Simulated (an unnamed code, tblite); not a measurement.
# The cluster TiS2−: isomers from a random search

Aim: relax the candidate shapes of the cluster TiS2− that a cheap search turned up, and see how the levels of theory order them.

Program: unnamed code, Gaussian basis. Level of theory: relaxed with PBE-D4/def2-TZVPD, doublet. These are calculated values, not measurements.

## 1. Starting geometry

3 atoms, charge -1, spin multiplicity 2.

Atoms are counted from 1 here; the program's logs count them from 0.

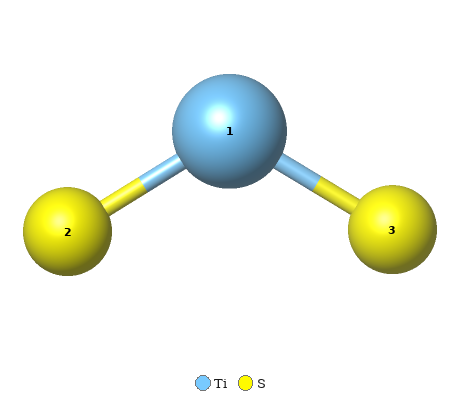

The starting geometry (titanium blue, sulfur yellow); atoms are numbered from 1 in the order of the file.

Coordinates:

```xyz
3
S2Ti
Ti    0.6437    0.3517   -0.0148
S    -0.5261    0.1236   -1.7558
S    -0.1175   -0.4754    1.7706
```

No spin-orbit coupling is included. The ion is computed in the gas phase, without counter-ions or solvent.

A search from random starts with GFN1-xTB found 2 distinct shapes; 2 go on here. The structure above is candidate A, which lies 0.00 eV above the lowest at that level; B lies 1.40 eV above the lowest at that level.

## 2. Relaxing candidate A

File in.yaml:

```yaml
crystal:
  periodic: [false, false, false]
  atoms:
    - {symbol: Ti, position_ang: [0.643670, 0.351730, -0.014770]}
    - {symbol: S, position_ang: [-0.526140, 0.123650, -1.755840]}
    - {symbol: S, position_ang: [-0.117530, -0.475380, 1.770610]}
basis:
  gaussian: {orbitals: def2-TZVPD}
total_charge: -1
magnetization: {spin_polarized: true, initial_magnetization: 1}
hamiltonian: {xc: pbe, dispersion: d4}
scf: {lower_state_search: "off"}
output: {orbitals: {seedname: orbitals}}
relax: {f_tol: 0.02, max_steps: 100}
```

Launch:

```console
dft run in.yaml --threads 4 --pin off --events-out ev --progress --plain --max-ram 3916MiB
```

What it wrote:

```text
Functional definition: PBE
  name "PBE"
  cite "Perdew, Burke & Ernzerhof, Phys. Rev. Lett. 77, 3865 (1996) doi:10.1103/PhysRevLett.77.3865"
  parent pbe
  parameter kappa = 0.804
  parameter beta = 0.06672455060314922
  exchange = pbe_x(kappa = kappa, mu = beta*pi^2/3)
  correlation = pbe_c(beta = beta)
these checks for a lower state are left out or cut short: stability, starts, cluster_reference, orbital_swaps, neighbouring_geometries, increment
1012 factors; their error is unknown
mean field evaluation 1: about -44768.9433 eV, gradient 4.0e1 eV
mean field evaluation 2: about -44721.3512 eV, gradient 9.0e1 eV
mean field evaluation 4: about -44758.1274 eV, gradient 6.8e1 eV
mean field evaluation 8: about -44775.0959 eV, gradient 1.7e-1 eV
mean field -44775.09627386 eV, -1645.4544384139 hartree, gradient 1.7e-6 eV, S^2 0.761142; 0 other end points of the search recorded, 0 dependent functions left out
the calculation of the forces begins
reference -44775.09631671 eV, -1645.4544399889 hartree; 28, 27 occupied and 112, 113 virtual orbitals, 1012 factors
relax step   1: F+E_penalty+E_count = -44775.20264024 eV  Δ(F+E_penalty+E_count) = +0.000e0 eV  max|allowed force component| = 5.910e-1 eV/Å  Δτ_max = 0.0000 Å  (40 SCF iters, accepted)
these checks for a lower state are left out or cut short: stability, starts, cluster_reference, orbital_swaps, neighbouring_geometries, increment
1012 factors; their error is unknown
mean field evaluation 16: about -44775.1250 eV, gradient 1.5e0 eV
mean field -44775.11781634 eV, -1645.4552300855 hartree, gradient 3.0e-6 eV, S^2 0.763215; 0 other end points of the search recorded, 0 dependent functions left out
the calculation of the forces begins
reference -44775.11785929 eV, -1645.4552316638 hartree; 28, 27 occupied and 112, 113 virtual orbitals, 1012 factors
relax step   2: F+E_penalty+E_count = -44775.22278444 eV  Δ(F+E_penalty+E_count) = -2.014e-2 eV  max|allowed force component| = 6.215e-2 eV/Å  Δτ_max = 0.0297 Å  (25 SCF iters, accepted)
these checks for a lower state are left out or cut short: stability, starts, cluster_reference, orbital_swaps, neighbouring_geometries, increment
1012 factors; their error is unknown
mean field -44775.11849615 eV, -1645.4552550683 hartree, gradient 2.0e-6 eV, S^2 0.763147; 0 other end points of the search recorded, 0 dependent functions left out
the calculation of the forces begins
reference -44775.11853913 eV, -1645.4552566476 hartree; 28, 27 occupied and 112, 113 virtual orbitals, 1012 factors
relax step   3: F+E_penalty+E_count = -44775.22318455 eV  Δ(F+E_penalty+E_count) = -4.001e-4 eV  max|allowed force component| = 4.960e-3 eV/Å  Δτ_max = 0.0086 Å  (24 SCF iters, accepted)
Total energy: -44775.22322753 eV, -1645.4591038753 hartree
Atom 0 at     0.645184     0.352570    -0.014860 Å, force    -0.004960    -0.002714     0.000130 eV/Å
Atom 1 at    -0.530971     0.129235    -1.791096 Å, force     0.002576     0.001207     0.000805 eV/Å
Atom 2 at    -0.114213    -0.481805     1.805956 Å, force     0.002383     0.001507    -0.000935 eV/Å
Dipole moment:     0.531612     0.290507    -0.012245 e Å
Checks for a lower state left out: stability, starts, cluster_reference, orbital_swaps, neighbouring_geometries, increment
```

Wall time 4.8 s (4 threads of Arm Neoverse V2, shared host).

Along the way:

```
step  energy from step 1 (eV)  largest force component (eV/Å)
   1                   0.0000                          0.5910
   2                  -0.0201                          0.0622
   3                  -0.0205                          0.0050
```

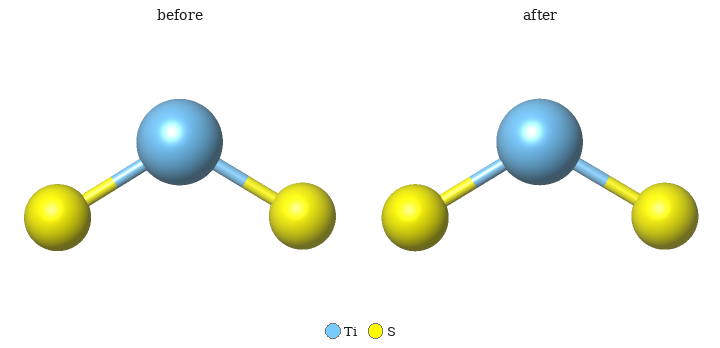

The geometry before (left) and after (right).

Close pairs (by a distance rule), those that changed most:

```
  bond  before (Å)  after (Å)  change (Å)
Ti1–S3       2.110      2.142      +0.032
Ti1–S2       2.110      2.142      +0.032
```

## 3. Relaxing candidate B

File in.yaml:

```yaml
crystal:
  periodic: [false, false, false]
  atoms:
    - {symbol: Ti, position_ang: [0.319370, 1.248340, 0.153470]}
    - {symbol: S, position_ang: [0.612640, -0.905240, 0.618450]}
    - {symbol: S, position_ang: [-0.932020, -0.343100, -0.771920]}
basis:
  gaussian: {orbitals: def2-TZVPD}
total_charge: -1
magnetization: {spin_polarized: true, initial_magnetization: 1}
hamiltonian: {xc: pbe, dispersion: d4}
scf: {lower_state_search: "off"}
output: {orbitals: {seedname: orbitals}}
relax: {f_tol: 0.02, max_steps: 100}
```

Same command.

What it wrote:

```text
Functional definition: PBE
  name "PBE"
  cite "Perdew, Burke & Ernzerhof, Phys. Rev. Lett. 77, 3865 (1996) doi:10.1103/PhysRevLett.77.3865"
  parent pbe
  parameter kappa = 0.804
  parameter beta = 0.06672455060314922
  exchange = pbe_x(kappa = kappa, mu = beta*pi^2/3)
  correlation = pbe_c(beta = beta)
these checks for a lower state are left out or cut short: stability, starts, cluster_reference, orbital_swaps, neighbouring_geometries, increment
1012 factors; their error is unknown
mean field evaluation 1: about -44720.4784 eV, gradient 1.3e2 eV
mean field evaluation 2: about -44134.7208 eV, gradient 3.2e2 eV
mean field evaluation 4: about -44440.7166 eV, gradient 3.0e2 eV
mean field evaluation 8: about -44725.7974 eV, gradient 8.2e1 eV
mean field evaluation 16: about -44772.1730 eV, gradient 4.5e0 eV
mean field -44772.60364390 eV, -1645.3628359528 hartree, gradient 1.5e-6 eV, S^2 1.430259; 0 other end points of the search recorded, 0 dependent functions left out
the calculation of the forces begins
reference -44772.60368450 eV, -1645.3628374448 hartree; 28, 27 occupied and 112, 113 virtual orbitals, 1012 factors
relax step   1: F+E_penalty+E_count = -44772.72284121 eV  Δ(F+E_penalty+E_count) = +0.000e0 eV  max|allowed force component| = 2.134e0 eV/Å  Δτ_max = 0.0000 Å  (99 SCF iters, accepted)
these checks for a lower state are left out or cut short: stability, starts, cluster_reference, orbital_swaps, neighbouring_geometries, increment
1012 factors; their error is unknown
mean field evaluation 32: about -44772.6959 eV, gradient 3.3e0 eV
mean field -44772.74341743 eV, -1645.3679725350 hartree, gradient 1.2e-6 eV, S^2 1.427072; 0 other end points of the search recorded, 0 dependent functions left out
the calculation of the forces begins
reference -44772.74345860 eV, -1645.3679740482 hartree; 28, 27 occupied and 112, 113 virtual orbitals, 1012 factors
relax step   2: F+E_penalty+E_count = -44772.86226608 eV  Δ(F+E_penalty+E_count) = -1.394e-1 eV  max|allowed force component| = 6.866e-1 eV/Å  Δτ_max = 0.0602 Å  (37 SCF iters, accepted)
these checks for a lower state are left out or cut short: stability, starts, cluster_reference, orbital_swaps, neighbouring_geometries, increment
1012 factors; their error is unknown
mean field -44772.76214507 eV, -1645.3686607633 hartree, gradient 2.9e-6 eV, S^2 1.438014; 0 other end points of the search recorded, 0 dependent functions left out
the calculation of the forces begins
reference -44772.76218630 eV, -1645.3686622783 hartree; 28, 27 occupied and 112, 113 virtual orbitals, 1012 factors
relax step   3: F+E_penalty+E_count = -44772.88078606 eV  Δ(F+E_penalty+E_count) = -1.852e-2 eV  max|allowed force component| = 1.799e-1 eV/Å  Δτ_max = 0.0421 Å  (30 SCF iters, accepted)
these checks for a lower state are left out or cut short: stability, starts, cluster_reference, orbital_swaps, neighbouring_geometries, increment
1012 factors; their error is unknown
mean field -44772.76520556 eV, -1645.3687732342 hartree, gradient 2.9e-6 eV, S^2 1.437683; 0 other end points of the search recorded, 0 dependent functions left out
the calculation of the forces begins
reference -44772.76524684 eV, -1645.3687747510 hartree; 28, 27 occupied and 112, 113 virtual orbitals, 1012 factors
relax step   4: F+E_penalty+E_count = -44772.88387221 eV  Δ(F+E_penalty+E_count) = -3.086e-3 eV  max|allowed force component| = 3.552e-2 eV/Å  Δτ_max = 0.0101 Å  (28 SCF iters, accepted)
these checks for a lower state are left out or cut short: stability, starts, cluster_reference, orbital_swaps, neighbouring_geometries, increment
1012 factors; their error is unknown
mean field evaluation 64: about -44772.7656 eV, gradient 1.3e-4 eV
mean field -44772.76558158 eV, -1645.3687870524 hartree, gradient 1.9e-6 eV, S^2 1.437463; 0 other end points of the search recorded, 0 dependent functions left out
the calculation of the forces begins
reference -44772.76562286 eV, -1645.3687885695 hartree; 28, 27 occupied and 112, 113 virtual orbitals, 1012 factors
relax step   5: F+E_penalty+E_count = -44772.88425108 eV  Δ(F+E_penalty+E_count) = -3.789e-4 eV  max|allowed force component| = 5.543e-3 eV/Å  Δτ_max = 0.0072 Å  (28 SCF iters, accepted)
Total energy: -44772.88429236 eV, -1645.3731495933 hartree
Atom 0 at     0.340057     1.337157     0.162629 Å, force     0.003573     0.005208     0.002577 eV/Å
Atom 1 at     0.582203    -0.943393     0.595888 Å, force    -0.001626     0.000335    -0.001439 eV/Å
Atom 2 at    -0.922270    -0.393764    -0.758517 Å, force    -0.001946    -0.005543    -0.001138 eV/Å
Dipole moment:    -0.142631    -0.559742    -0.068319 e Å
Checks for a lower state left out: stability, starts, cluster_reference, orbital_swaps, neighbouring_geometries, increment
```

It took 11 s on 4 threads of Arm Neoverse V2, shared host.

Step by step:

```
step  energy from step 1 (eV)  largest force component (eV/Å)
   1                   0.0000                          2.1339
   2                  -0.1394                          0.6866
   3                  -0.1579                          0.1799
   4                  -0.1610                          0.0355
   5                  -0.1614                          0.0055
```

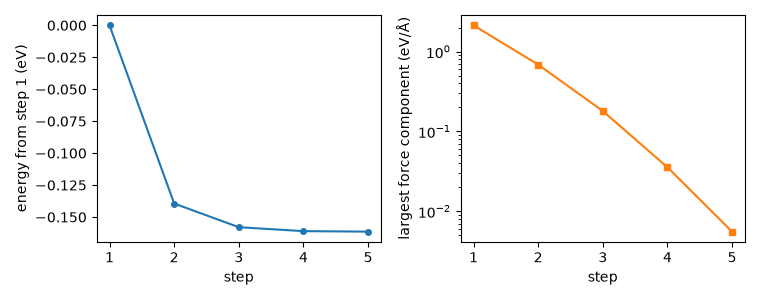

Energy and force, step by step.

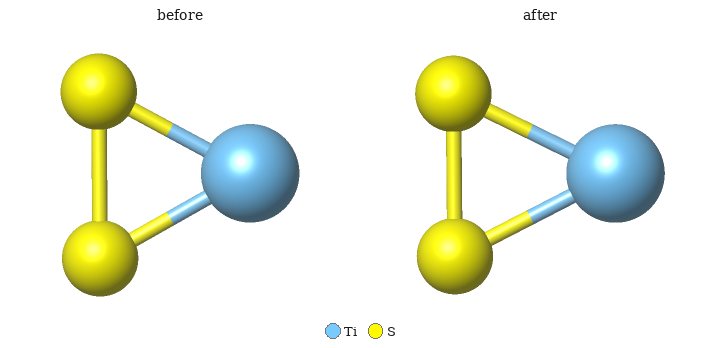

Before and after, at one scale.

Distances of close pairs at the start and the end, largest changes first:

```
  bond  before (Å)  after (Å)  change (Å)
Ti1–S2       2.223      2.334      +0.111
Ti1–S3       2.226      2.332      +0.106
 S2–S3       2.153      2.098      -0.055
```

## 4. The relaxed candidates

```
candidate  point group      bonds (count, mean Å)  energy above the lowest (kcal/mol)
        A          C2v               S–Ti 2, 2.14                                 0.0
        B          C2v  S–Ti 2, 2.33; S–S 1, 2.10                                53.9
```

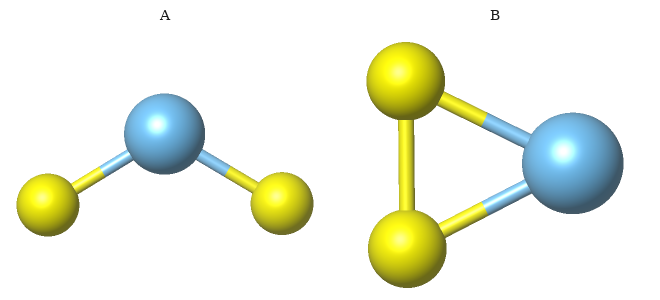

The candidates after relaxation.

## 5. Candidate B, GFN1-xTB

Tight binding, by tblite at 300 K electronic temperature and without a spin-polarisation term:

```python
tblite.interface.Calculator('GFN1-xTB', numbers, positions, charge=-1, uhf=1).singlepoint()
```

Energy -240.3398 eV.

## 6. Candidate B, PBE0-D4/def2-TZVPD

start.molden holds the orbitals of an earlier run on this state, given as this run's starting guess.

File in.yaml:

```yaml
crystal:
  periodic: [false, false, false]
  atoms:
    - {symbol: Ti, position_ang: [0.340057, 1.337157, 0.162629]}
    - {symbol: S, position_ang: [0.582203, -0.943393, 0.595888]}
    - {symbol: S, position_ang: [-0.922270, -0.393764, -0.758517]}
basis:
  gaussian: {orbitals: def2-TZVPD, initial_orbitals: start.molden}
total_charge: -1
magnetization: {spin_polarized: true, initial_magnetization: 1}
hamiltonian: {xc: pbe0, dispersion: d4}
scf: {omitted_lower_state_checks: [starts]}
output: {orbitals: {seedname: orbitals}}
```

Same command.

What it wrote:

```text
Functional definition: PBE0
  name "PBE0"
  cite "Adamo & Barone, J. Chem. Phys. 110, 6158 (1999) doi:10.1063/1.478522"
  cite "Perdew, Burke & Ernzerhof, Phys. Rev. Lett. 77, 3865 (1996) doi:10.1103/PhysRevLett.77.3865"
  parent pbe
  parameter a = 0.25
  parameter kappa = 0.804
  parameter beta = 0.06672455060314922
  exchange = (1 - a)*pbe_x(kappa = kappa, mu = beta*pi^2/3) + a*exact_x
  correlation = pbe_c(beta = beta)
these checks for a lower state are left out or cut short: starts
1120 factors; their error is unknown
mean field evaluation 1: about -44774.5057 eV, gradient 8.6e0 eV
mean field evaluation 2: about -44774.7135 eV, gradient 4.8e-1 eV
mean field evaluation 4: about -44774.9041 eV, gradient 1.0e-1 eV
mean field evaluation 8: about -44774.9042 eV, gradient 2.2e-5 eV
mean field -44774.90417458 eV, -1645.4473788957 hartree, gradient 3.5e-6 eV, S^2 1.606572; 0 other end points of the search recorded, 0 dependent functions left out
reference -44774.90420672 eV, -1645.4473800770 hartree; 28, 27 occupied and 112, 113 virtual orbitals, 1120 factors
Total energy: -44775.00333322 eV, -1645.4510229085 hartree
Checks for a lower state left out: starts
```

It took 8 s on 4 threads of Arm Neoverse V2, shared host; peak memory 0.66 GiB.

HOMO 0.00 eV, LUMO 2.15 eV (over both spins); ⟨S²⟩ 1.607 (pure: 0.75). Doubts: spin contamination, highest occupied level lies above zero.

(Continued in part 2 of 2.)
